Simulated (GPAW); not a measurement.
# CaSi2 (R-3m): the Si K absorption edge, part 3 of 3

Aim: the near-edge shape at the Si K edge of CaSi2 (R-3m), and what the core hole does to it.

GPAW 26.7.0; X-ray absorption from dipole matrix elements to empty bands, plane-wave PAW LDA.

So far. Step 6 (Spectrum with FCH, Si atom 2): The scaled spectrum changes by 3 % r.m.s. The highest intensity below 16 eV goes from 4.3 eV (1.65) to 4.5 eV (1.67). Step 7 (Spectrum with HCH, Si atom 2): Against the first run the r.m.s. difference is 13 %. A shift of +0.6 eV leaves 8 %. The highest intensity below 16 eV goes from 4.3 eV (1.65) to 5.0 eV (1.48).

## 8. Reference energy of the supercell

Level of this step: plane-wave PAW DFT, LDA, self-consistent field (GPAW).

The cell and mesh change for the next run, so it gets a reference energy of its own.

Contents of scf.py:

```python
import numpy as np
from ase import Atoms
from ase.parallel import parprint, paropen
from gpaw import GPAW, PW, FermiDirac, Mixer, MixerDif, setup_paths
from gpaw.test import gen
setup_paths.insert(0, '.')
gen('Si', name='nch1s', xcname='LDA', corehole=(1, 0, 0), write_xml=True)
from gpaw.mpi import world
world.barrier()

atoms = Atoms('Ca2Si4',
    cell=[[-1.91913073, 3.32403194, 0],
     [1.91913073, 3.32403194, 0],
     [0, -2.21602129, -10.55702658]],
    scaled_positions=[[0, 0, 0],
     [0.5, 0.5, 0.5],
     [0.90158023, 0.90158023, 0.70474068],
     [0.40158023, 0.40158023, 0.20474068],
     [0.59841977, 0.59841977, 0.79525932],
     [0.09841978, 0.09841978, 0.29525932]],
    pbc=True)
atoms.calc = calc = GPAW(legacy_gpaw=True, mode=PW(430), xc='LDA', setups={2: 'nch1s'},
    kpts={'size': (6, 6, 6), 'gamma': True}, occupations=FermiDirac(0.1),
    charge=0, mixer=Mixer(0.1, 5, 50), maxiter=150,
    convergence={'density': 0.0001}, txt='scf.txt')
energy = atoms.get_potential_energy() + calc.get_reference_energy()
ef = calc.get_fermi_level()
out = dict(energy=energy, fermi=ef, forces=atoms.get_forces().tolist())
parprint(f'all-electron energy {energy:.4f} eV, Fermi level {ef:.4f} eV')
ev = np.array([[calc.get_eigenvalues(k, s) for k in range(len(calc.get_ibz_k_points()))] for s in range(calc.get_number_of_spins())])
out['homo'], out['lumo'], out['counts'] = ev[ev < ef].max(), ev[ev > ef].min(), sorted(set((ev < ef).sum((0, 2)).tolist()))
out['filled'] = (ev[:, 0] < ef).sum(1).tolist()
import json
with paropen('out.json', 'w') as f:
    json.dump(out, f)
```

Launch:

```sh
$ OMP_NUM_THREADS=1 mpirun -n 4 gpaw python scf.py
```

Numbers of over 12 decimals in the logs are rounded to 6 here.

What it wrote:

```text
Input parameters:
  convergence: {density: 0.0001}
  kpts: {gamma: True,
         size: (6, 6, 6)}
  maxiter: 150
  mixer: {backend: pulay,
          beta: 0.1,
          method: separate,
          nmaxold: 5,
          weight: 50}
  mode: {ecut: 430.0,
         name: pw}
  occupations: {fixmagmom: False,
                name: fermi-dirac,
                width: 0.1}
  setups: {2: nch1s}

Initialize ...

[...]
--------------------------------
3s(2) :    -0.399754     1.114161
*s    :     0.600246
3p(2) :    -0.152955     1.005401
*p    :     0.847045
*d    :     0.000000
--------------------------------

Diagonalizing with gridspacing h=0.050

state   all-electron     PAW
-------------------------------
3s:      -0.399754    -0.399911
3p:      -0.152955    -0.153089
*d:                    0.032715
*f:                    0.069217
-------------------------------
all-electron energy -68398.5990 eV, Fermi level 5.5127 eV
[key lines of the parts left out:]
Converged after 13 iterations.
Dipole moment: (-0.000000, -0.000000, -0.000000) |e|*Ang
Free energy:    -30.949000
Fermi level: 5.51268
```

It took 17 s on 4 MPI ranks of Arm Neoverse V2, shared host; peak memory 0.22 GiB; 68 s of CPU time.

## 9. Spectrum with XCH, Si atom 2

A smaller cell brings the holes closer; here they are 3.8 Å apart.

Changed against the first core-hole run: supercell atoms from 12 to 6; the field's mesh follows (3×3×3 to 6×6×6).

Contents of xas.py:

```python
import numpy as np
from ase import Atoms
from ase.parallel import parprint, paropen
from gpaw import GPAW, PW, FermiDirac, Mixer, MixerDif, setup_paths
from gpaw.test import gen
setup_paths.insert(0, '.')
gen('Si', name='fch1s', xcname='LDA', corehole=(1, 0, 1), write_xml=True)
from gpaw.mpi import world
world.barrier()

atoms = Atoms('Ca2Si4',
    cell=[[-1.91913073, 3.32403194, 0],
     [1.91913073, 3.32403194, 0],
     [0, -2.21602129, -10.55702658]],
    scaled_positions=[[0, 0, 0],
     [0.5, 0.5, 0.5],
     [0.90158023, 0.90158023, 0.70474068],
     [0.40158023, 0.40158023, 0.20474068],
     [0.59841977, 0.59841977, 0.79525932],
     [0.09841978, 0.09841978, 0.29525932]],
    pbc=True)
atoms.calc = calc = GPAW(legacy_gpaw=True, mode=PW(430), xc='LDA', setups={2: 'fch1s'},
    kpts={'size': (6, 6, 6), 'gamma': True}, occupations=FermiDirac(0.1),
    charge=-1, mixer=Mixer(0.1, 5, 50), maxiter=150,
    convergence={'density': 0.0001}, txt='scf.txt')
energy = atoms.get_potential_energy() + calc.get_reference_energy()
ef = calc.get_fermi_level()
out = dict(energy=energy, fermi=ef, forces=atoms.get_forces().tolist())
parprint(f'all-electron energy {energy:.4f} eV, Fermi level {ef:.4f} eV')
ev = np.array([[calc.get_eigenvalues(k, s) for k in range(len(calc.get_ibz_k_points()))] for s in range(calc.get_number_of_spins())])
out['homo'], out['lumo'], out['counts'] = ev[ev < ef].max(), ev[ev > ef].min(), sorted(set((ev < ef).sum((0, 2)).tolist()))
out['filled'] = (ev[:, 0] < ef).sum(1).tolist()

from ase.units import Ha
from gpaw.xas import dipole_matrix_elements
nb = int(calc.get_number_of_electrons() / 2) + 83
top, nb = nb, nb + 8 + nb // 12
nscf = calc.fixed_density(kpts={'size': (8, 8, 8), 'gamma': True}, nbands=nb,
    convergence={'bands': top, 'eigenstates': 1e-5}, maxiter=60, txt='nscf.txt')
cell = atoms.cell.array
ops = [cell.T @ U.T @ np.linalg.inv(cell.T) for U in nscf.wfs.kd.symmetry.op_scc]
E = np.arange(-6, 34, 0.1)
fwhm = np.interp(E, [4, 25], [0.9, 3.5])
Y, X, zero, highest = 0, 0, 1e9, 1e9
for spin in range(nscf.get_number_of_spins()):
    wfs = nscf.wfs
    A = dipole_matrix_elements(wfs.setups[2])
    eps = np.zeros((wfs.kd.nibzkpts, nb))
    d = np.zeros((3, A.shape[1], wfs.kd.nibzkpts, nb), complex)
    for kpt in wfs.kpt_u:
        if kpt.s == spin and 2 in kpt.P_ani:
            eps[kpt.k] = kpt.eps_n * Ha
            d[:, :, kpt.k] = (kpt.weight * wfs.nspins / 2) ** 0.5 * np.inner(A, kpt.P_ani[2])
    world.sum(eps)
    world.sum(d)
    T = np.einsum('amkn,bmkn->abkn', d, d.conj()).real
    T = sum(np.einsum('ai,ijkn,bj->abkn', R, T, R) for R in ops) / len(ops)
    empty = eps > ef
    zero, highest = min(zero, eps[empty].min()), min(highest, eps[:, top - 1].min())
    lines = [(eps, T, empty)] if spin == 0 else lines + [(eps, T, empty)]
for eps, T, empty in lines:
    f = np.einsum('aakn->akn', T).reshape(3, -1)
    x = eps.ravel() - zero
    w = np.interp(x, E, fwhm) / 2.35482
    g = np.exp(-0.5 * ((E[:, None] - x) / w) ** 2) / (w * (2 * np.pi) ** 0.5)
    Y = Y + (f * empty.ravel()) @ g.T
    X = X + (f * ~empty.ravel()) @ g.T
out.update(E=E.round(2).tolist(), xas=Y.tolist(), xes=X.tolist(), zero=zero, valid=highest - zero, nk=len(eps), nb=nb)
for i in range(0, len(E), 10):
    parprint(f'{E[i]:7.2f}', *(f'{v:10.3e}' for v in Y[:, i]))
import json
with paropen('out.json', 'w') as f:
    json.dump(out, f)
```

Launch:

```sh
$ OMP_NUM_THREADS=1 mpirun -n 4 gpaw python xas.py
```

What it wrote:

```text
Input parameters:
  charge: -1
  convergence: {density: 0.0001}
  kpts: {gamma: True,
         size: (6, 6, 6)}
  maxiter: 150
  mixer: {backend: pulay,
          beta: 0.1,
          method: separate,
          nmaxold: 5,
          weight: 50}
  mode: {ecut: 430.0,
         name: pw}
  occupations: {fixmagmom: False,
                name: fermi-dirac,
                width: 0.1}
  setups: {2: fch1s}

Initialize ...

[...]
*p    :     0.468798
*d    :     0.000000
--------------------------------

Diagonalizing with gridspacing h=0.050

state   all-electron     PAW
-------------------------------
3s:      -0.832237    -0.832487
3p:      -0.531202    -0.531501
*d:                   -0.147046
*f:                   -0.019078
-------------------------------
all-electron energy -66555.4568 eV, Fermi level 5.7497 eV
[...]
32.00  3.142e-06  3.141e-06  3.252e-06
  33.00  3.091e-06  3.090e-06  3.405e-06
[key lines of the parts left out:]
Converged after 16 iterations.
Dipole moment: (-0.000000, 1.316888, -0.036800) |e|*Ang
Free energy:    -41.409591
Fermi level: 5.74968
```

The job ended after 2.8 min (4 MPI ranks; peak memory 0.57 GiB; 11 min of CPU time).

These settings depart from the first run's and aren't meant as converged.

Against the first run the r.m.s. difference is 8 %. The highest intensity below 16 eV goes from 4.3 eV (1.65) to 4.6 eV (1.63).

| E (eV) | first run | this run |
| --- | --- | --- |
| -2.0 | 0.00 | 0.00 |
| -0.5 | 0.09 | 0.09 |
| 1.0 | 0.86 | 0.89 |
| 2.5 | 1.10 | 1.12 |
| 4.0 | 1.59 | 1.43 |
| 5.5 | 1.44 | 1.54 |
| 7.0 | 1.22 | 1.24 |
| 8.5 | 0.92 | 0.99 |
| 10.0 | 0.97 | 0.88 |
| 11.5 | 0.79 | 0.67 |
| 13.0 | 0.80 | 0.84 |
| 14.5 | 0.89 | 0.79 |
| 16.0 | 0.85 | 0.95 |
| 17.5 | 0.91 | 0.90 |
| 19.0 | 0.77 | 0.71 |
| 20.5 | 0.76 | 0.77 |
| 22.0 | 0.79 | 0.83 |
| 23.5 | 0.77 | 0.83 |
| 25.0 | 0.79 | 0.83 |
| 26.5 | 0.81 | 0.78 |
| 28.0 | 0.71 | 0.67 |

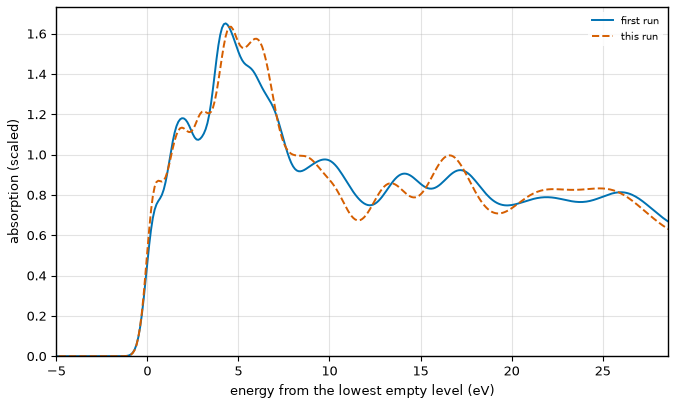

This run beside the first core-hole run.

## 10. Supercell without a hole, the energy reference

The cell, mesh and cutoff change for the next run, so it gets a reference energy of its own.

Edit scf.py of step 8 so:

```diff
@@ -10,15 +10,21 @@
 
-atoms = Atoms('Ca2Si4',
-    cell=[[-1.91913073, 3.32403194, 0],
-     [1.91913073, 3.32403194, 0],
-     [0, -2.21602129, -10.55702658]],
+atoms = Atoms('Ca4Si8',
+    cell=[[0, -4.43204258, -5.27851329],
+     [3.83826147, 2.21602129, -5.27851329],
+     [3.83826147, -2.21602129, 5.27851329]],
     scaled_positions=[[0, 0, 0],
-     [0.5, 0.5, 0.5],
-     [0.90158023, 0.90158023, 0.70474068],
-     [0.40158023, 0.40158023, 0.20474068],
-     [0.59841977, 0.59841977, 0.79525932],
-     [0.09841978, 0.09841978, 0.29525932]],
+     [0.5, 0.5, 0],
+     [0.5, 0, 0.5],
+     [0, 0.5, 0.5],
+     [0.80316045, 0.80316045, 0.19683955],
+     [0.30316045, 0.30316045, 0.19683955],
+     [0.30316045, 0.80316045, 0.69683955],
+     [0.80316045, 0.30316045, 0.69683955],
+     [0.19683955, 0.19683955, 0.80316045],
+     [0.69683955, 0.69683955, 0.80316045],
+     [0.69683955, 0.19683955, 0.30316045],
+     [0.19683955, 0.69683955, 0.30316045]],
     pbc=True)
-atoms.calc = calc = GPAW(legacy_gpaw=True, mode=PW(430), xc='LDA', setups={2: 'nch1s'},
-    kpts={'size': (6, 6, 6), 'gamma': True}, occupations=FermiDirac(0.1),
+atoms.calc = calc = GPAW(legacy_gpaw=True, mode=PW(200), xc='LDA', setups={4: 'nch1s'},
+    kpts={'size': (3, 3, 3), 'gamma': True}, occupations=FermiDirac(0.1),
     charge=0, mixer=Mixer(0.1, 5, 50), maxiter=150,
```

Launch:

```sh
$ OMP_NUM_THREADS=1 mpirun -n 4 gpaw python scf.py
```

What it wrote:

```text
Input parameters:
  convergence: {density: 0.0001}
  kpts: {gamma: True,
         size: (3, 3, 3)}
  maxiter: 150
  mixer: {backend: pulay,
          beta: 0.1,
          method: separate,
          nmaxold: 5,
          weight: 50}
  mode: {ecut: 200.0,
         name: pw}
  occupations: {fixmagmom: False,
                name: fermi-dirac,
                width: 0.1}
  setups: {4: nch1s}

Initialize ...

[...]
3s(2) :    -0.399754     1.114161
*s    :     0.600246
3p(2) :    -0.152955     1.005401
*p    :     0.847045
*d    :     0.000000
--------------------------------

Diagonalizing with gridspacing h=0.050

state   all-electron     PAW
-------------------------------
3s:      -0.399754    -0.399911
3p:      -0.152955    -0.153089
*d:                    0.032715
*f:                    0.069217
-------------------------------
all-electron energy -136794.4937 eV, Fermi level 5.6261 eV
[key lines of the parts left out:]
Converged after 15 iterations.
Dipole moment: (0.000000, 0.000000, -0.000000) |e|*Ang
Free energy:    -59.190864
Fermi level: 5.62608
```

The job ended after 7.5 s (4 MPI ranks; peak memory 0.19 GiB).

The run finished; it serves as a test, and its numbers are not taken as the result.

## 11. Spectrum with XCH, Si atom 2

Another set-up is tried: cutoff (eV) to 200.

Edit xas.py of step 9 so:

```diff
@@ -10,15 +10,21 @@
 
-atoms = Atoms('Ca2Si4',
-    cell=[[-1.91913073, 3.32403194, 0],
-     [1.91913073, 3.32403194, 0],
-     [0, -2.21602129, -10.55702658]],
+atoms = Atoms('Ca4Si8',
+    cell=[[0, -4.43204258, -5.27851329],
+     [3.83826147, 2.21602129, -5.27851329],
+     [3.83826147, -2.21602129, 5.27851329]],
     scaled_positions=[[0, 0, 0],
-     [0.5, 0.5, 0.5],
-     [0.90158023, 0.90158023, 0.70474068],
-     [0.40158023, 0.40158023, 0.20474068],
-     [0.59841977, 0.59841977, 0.79525932],
-     [0.09841978, 0.09841978, 0.29525932]],
+     [0.5, 0.5, 0],
+     [0.5, 0, 0.5],
+     [0, 0.5, 0.5],
+     [0.80316045, 0.80316045, 0.19683955],
+     [0.30316045, 0.30316045, 0.19683955],
+     [0.30316045, 0.80316045, 0.69683955],
+     [0.80316045, 0.30316045, 0.69683955],
+     [0.19683955, 0.19683955, 0.80316045],
+     [0.69683955, 0.69683955, 0.80316045],
+     [0.69683955, 0.19683955, 0.30316045],
+     [0.19683955, 0.69683955, 0.30316045]],
     pbc=True)
-atoms.calc = calc = GPAW(legacy_gpaw=True, mode=PW(430), xc='LDA', setups={2: 'fch1s'},
-    kpts={'size': (6, 6, 6), 'gamma': True}, occupations=FermiDirac(0.1),
+atoms.calc = calc = GPAW(legacy_gpaw=True, mode=PW(200), xc='LDA', setups={4: 'fch1s'},
+    kpts={'size': (3, 3, 3), 'gamma': True}, occupations=FermiDirac(0.1),
     charge=-1, mixer=Mixer(0.1, 5, 50), maxiter=150,
@@ -35,5 +41,5 @@
 from gpaw.xas import dipole_matrix_elements
-nb = int(calc.get_number_of_electrons() / 2) + 83
+nb = int(calc.get_number_of_electrons() / 2) + 163
 top, nb = nb, nb + 8 + nb // 12
-nscf = calc.fixed_density(kpts={'size': (8, 8, 8), 'gamma': True}, nbands=nb,
+nscf = calc.fixed_density(kpts={'size': (3, 3, 3), 'gamma': True}, nbands=nb,
     convergence={'bands': top, 'eigenstates': 1e-5}, maxiter=60, txt='nscf.txt')
@@ -46,3 +52,3 @@
     wfs = nscf.wfs
-    A = dipole_matrix_elements(wfs.setups[2])
+    A = dipole_matrix_elements(wfs.setups[4])
     eps = np.zeros((wfs.kd.nibzkpts, nb))
@@ -50,5 +56,5 @@
     for kpt in wfs.kpt_u:
-        if kpt.s == spin and 2 in kpt.P_ani:
+        if kpt.s == spin and 4 in kpt.P_ani:
             eps[kpt.k] = kpt.eps_n * Ha
-            d[:, :, kpt.k] = (kpt.weight * wfs.nspins / 2) ** 0.5 * np.inner(A, kpt.P_ani[2])
+            d[:, :, kpt.k] = (kpt.weight * wfs.nspins / 2) ** 0.5 * np.inner(A, kpt.P_ani[4])
     world.sum(eps)
```

Launch:

```sh
$ OMP_NUM_THREADS=1 mpirun -n 4 gpaw python xas.py
```

What it wrote:

```text
Input parameters:
  charge: -1
  convergence: {density: 0.0001}
  kpts: {gamma: True,
         size: (3, 3, 3)}
  maxiter: 150
  mixer: {backend: pulay,
          beta: 0.1,
          method: separate,
          nmaxold: 5,
          weight: 50}
  mode: {ecut: 200.0,
         name: pw}
  occupations: {fixmagmom: False,
                name: fermi-dirac,
                width: 0.1}
  setups: {4: fch1s}

Initialize ...

[...]
*p    :     0.468798
*d    :     0.000000
--------------------------------

Diagonalizing with gridspacing h=0.050

state   all-electron     PAW
-------------------------------
3s:      -0.832237    -0.832487
3p:      -0.531202    -0.531501
*d:                   -0.147046
*f:                   -0.019078
-------------------------------
all-electron energy -134951.3618 eV, Fermi level 5.7332 eV
[...]
32.00  3.220e-06  3.189e-06  3.681e-06
  33.00  3.245e-06  3.152e-06  3.574e-06
[key lines of the parts left out:]
Converged after 17 iterations.
Dipole moment: (-0.000000, -0.000000, 0.405436) |e|*Ang
Free energy:    -69.680090
Fermi level: 5.73321
```

Elapsed: 46 s, on 4 MPI ranks; peak memory 0.22 GiB.

The run finished. A setting was moved off its sound value on purpose, so it serves as a test and not as the result.

The fault put into the input: the cutoff is far too low.

This run also has another mesh (3×3×3 against 4×4×4), so the 13 % r.m.s. difference can't be laid on the changed setting alone. The highest intensity below 16 eV goes from 4.3 eV (1.65) to 5.8 eV (1.69).

| E (eV) | first run | this run |
| --- | --- | --- |
| -2.0 | 0.00 | 0.00 |
| -0.5 | 0.09 | 0.10 |
| 1.0 | 0.86 | 0.91 |
| 2.5 | 1.10 | 1.37 |
| 4.0 | 1.59 | 1.14 |
| 5.5 | 1.44 | 1.63 |
| 7.0 | 1.22 | 1.20 |
| 8.5 | 0.92 | 0.90 |
| 10.0 | 0.97 | 1.07 |
| 11.5 | 0.79 | 0.75 |
| 13.0 | 0.80 | 0.70 |
| 14.5 | 0.89 | 0.99 |
| 16.0 | 0.85 | 0.84 |
| 17.5 | 0.91 | 0.82 |
| 19.0 | 0.77 | 0.83 |
| 20.5 | 0.76 | 0.79 |
| 22.0 | 0.79 | 0.74 |
| 23.5 | 0.77 | 0.74 |
| 25.0 | 0.79 | 0.80 |
| 26.5 | 0.81 | 0.85 |
| 28.0 | 0.71 | 0.75 |

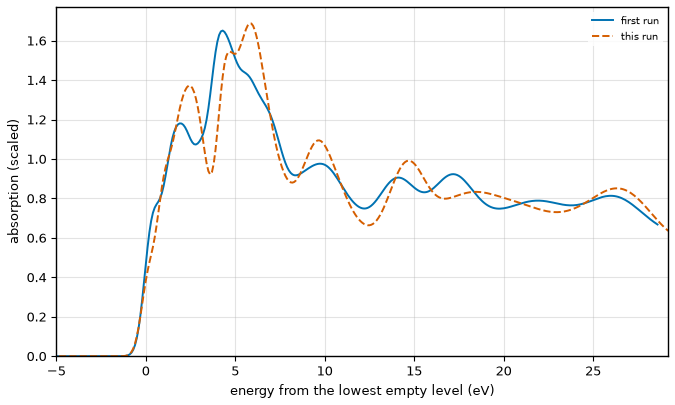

This run beside the first core-hole run.

## 12. What the core hole does

Both curves are counted from their own zero, so only the shift of weight within the empty states shows.

| E (eV) | no hole | XCH |
| --- | --- | --- |
| -2.0 | 0.00 | 0.00 |
| -1.0 | 0.00 | 0.00 |
| 0.0 | 0.18 | 0.46 |
| 1.0 | 0.45 | 0.86 |
| 2.0 | 0.87 | 1.18 |
| 3.0 | 0.80 | 1.09 |
| 4.0 | 0.96 | 1.59 |
| 5.0 | 1.26 | 1.51 |
| 6.0 | 1.37 | 1.39 |
| 7.0 | 1.34 | 1.22 |
| 8.0 | 1.37 | 0.94 |
| 9.0 | 1.12 | 0.95 |
| 10.0 | 1.04 | 0.97 |
| 11.0 | 1.05 | 0.86 |
| 12.0 | 0.98 | 0.75 |
| 13.0 | 0.86 | 0.80 |
| 14.0 | 0.95 | 0.90 |
| 15.0 | 1.04 | 0.86 |
| 16.0 | 0.95 | 0.85 |
| 17.0 | 0.96 | 0.92 |
| 18.0 | 1.04 | 0.87 |
| 19.0 | 0.98 | 0.77 |
| 20.0 | 0.88 | 0.75 |
| 21.0 | 0.87 | 0.78 |
| 22.0 | 0.89 | 0.79 |
| 23.0 | 0.89 | 0.77 |
| 24.0 | 0.88 | 0.77 |
| 25.0 | 0.89 | 0.79 |
| 26.0 | 0.94 | 0.81 |
| 27.0 | 0.98 | 0.78 |
| 28.0 | 0.94 | 0.71 |

With each curve scaled to its own mean, the area from −2 to 6 eV with the hole is 7.4 against 5.2, and the centre of weight from −1 to 20 eV moves by -1.1 eV: the hole pulls the absorber's empty states down.

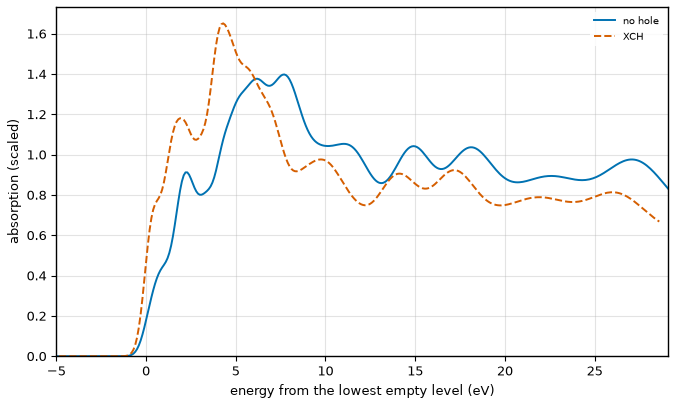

The Si K edge with and without the core hole, each from its own zero; the highest intensity below 16 eV lies at 4.3 eV with the hole.

## 13. Summary of results

| Quantity | Value |
| --- | --- |
| absorber and edge | Si K, atom 2 of the ground-state input (counted from 1) |
| surroundings | 3 Si at 2.41 Å (pyramidal, site symmetry 3m) |
| highest intensity below 16 eV | 4.3 eV above the zero, height 1.65 |
| photon energy of the zero, with the added terms | 1828.3 eV (raw 1843.1 eV; LDA puts this hole about 8 eV below PBE, itself good to a few eV) |

In words: The Si K edge of atom 2, with 3 Si at 2.41 Å (pyramidal, site symmetry 3m), has its highest intensity of the first 16 eV at 4.3 eV above the zero, near 1833 eV in photon energy (LDA puts this hole about 8 eV below PBE, itself good to a few eV), 1.7 times the mean level of the first 20 eV (Gaussian full width 0.9 eV up to 4 eV, rising linearly to 3.5 eV at 25 eV). With each curve scaled to its own mean, the area from −2 to 6 eV with the hole is 7.4 against 5.2, and the centre of weight from −1 to 20 eV moves by -1.1 eV: the hole pulls the absorber's empty states down. Changing the core hole to FCH alters the shape by 3 % r.m.s., so the result is insensitive to this choice. Changing the core hole from full to half alters the shape by 13 % r.m.s., a modest effect on the whole. A cell with holes 3.8 Å apart changes the curve by 8 % r.m.s. (8 % after the best shift). At the Si K edge of atom 2 polarisation matters most near 5.6 eV, where the curves differ by 1.0 on this scale. The mesh is coarse (0.26 Å⁻¹ between points), so small maxima may be mesh ripples. The structure is a computed Materials Project entry and may be a hypothetical form.

[Banner, clock and machine lines of the logs are left out without a mark of their own.]

[Logs are printed without paths, hosts, clocks, repeated set-up lines and the standing remarks that a program may print on its own settings, such as how far it seeks lower states.]

[Hosts, paths, dates, database ids (printed as entryN), source tags and the programs' standing remarks are cut or masked in the printed files.]

[Lists of maxima count a maximum above −3 eV only where it reaches 4 % of the highest in the window and stands out from its surroundings by 2 % of it (1.5 % where it reaches 55 %); shoulders and weaker maxima are passed over, and of the rest the first, up to two pre-edge ones and the few strongest are named.]
